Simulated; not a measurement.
# Single-point calculation, with input and output: C3H4

The run: single-point calculation of C3H4, SMILES C#CC. Method and program: RKS PBE-QIDH (frozen core)/def2-TZVPP.

The geometry comes from this level: PBE0-D4/def2-TZVP.

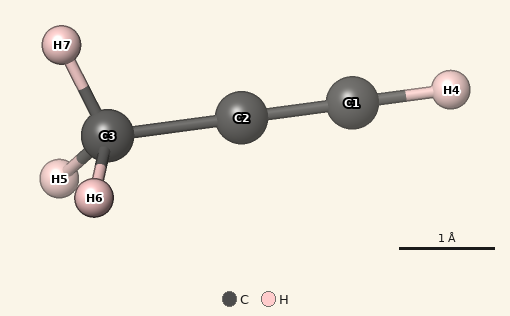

*The structure as given in the input (ball-and-stick view, seen at a tilt; atoms are numbered from 1 in the order of the input).*

**Input**
```yaml
crystal:
  periodic: [false, false, false]
  atoms:
    - {symbol: C, position_ang: [-1.338730, -0.679538, -0.797920]}
    - {symbol: C, position_ang: [-0.387756, -0.206806, -0.239357]}
    - {symbol: C, position_ang: [0.760967, 0.364169, 0.435282]}
    - {symbol: H, position_ang: [-2.181948, -1.098679, -1.293233]}
    - {symbol: H, position_ang: [1.267987, 1.089453, -0.205408]}
    - {symbol: H, position_ang: [0.459403, 0.875738, 1.352314]}
    - {symbol: H, position_ang: [1.481278, -0.412537, 0.702622]}
basis:
  gaussian: {orbitals: def2-TZVPP}
hamiltonian: {xc: {name: PBE-QIDH}}
```

Hardware: 4 threads of Arm Neoverse V1, 23 GiB of memory available, shared host.

Command:
```bash
dft run in.yaml --threads 4 --pin off --events-out ev --progress --plain --max-ram 10444MiB
```

**Output**
```
Functional definition: PBE-QIDH
  name "PBE-QIDH"
  cite "Brémond, Sancho-García, Pérez-Jiménez & Adamo, J. Chem. Phys. 141, 031101 (2014) doi:10.1063/1.4890314"
  cite "Perdew, Burke & Ernzerhof, Phys. Rev. Lett. 77, 3865 (1996) doi:10.1103/PhysRevLett.77.3865"
  parameter a = 3^(-1/3)
  parameter c = 1/3
  exchange = (1 - a)*pbe_x + a*exact_x
  correlation = (1 - c)*pbe_c + c*(mp2_os + mp2_ss)
876 factors; integrals over basis functions are off by at most 7.7e-4 eV
mean field evaluation 1: about -3163.2656 eV, gradient 3.4e1 eV
mean field evaluation 2: about -3163.2703 eV, gradient 3.4e1 eV
mean field evaluation 4: about -3165.9708 eV, gradient 2.9e0 eV
mean field evaluation 8: about -3165.9919 eV, gradient 1.5e-1 eV
mean field evaluation 16: about -3165.9920 eV, gradient 4.1e-6 eV
mean field -3165.99197646 eV, -116.3480591483 hartree, gradient 4.1e-6 eV, S^2 0.000000; 0 other end points of the search recorded, 0 dependent functions left out
3 core orbitals not correlated: weight in the atoms' cores, before any rotation towards them, 1.000 or more for the frozen orbitals, at most 0.000 for the correlated occupied ones
reference -3165.99198683 eV, -116.3480595297 hartree; 8, 8 occupied and 138, 138 virtual orbitals, 876 factors
second order -14.80360866 eV of doubles, -0.00000000 eV of singles
Total energy: -3170.92652306 eV, -116.5294003911 hartree
```

**Summary**

| quantity | value |
| --- | --- |
| outcome | converged |
| total energy | −3170.9265 eV |
| mean-field energy | −3165.9920 eV |
| SCF solution under orbital rotations | stable |
| wall time | 1.1 s (CPU time 4 s) |
| peak memory | 0.21 GiB |
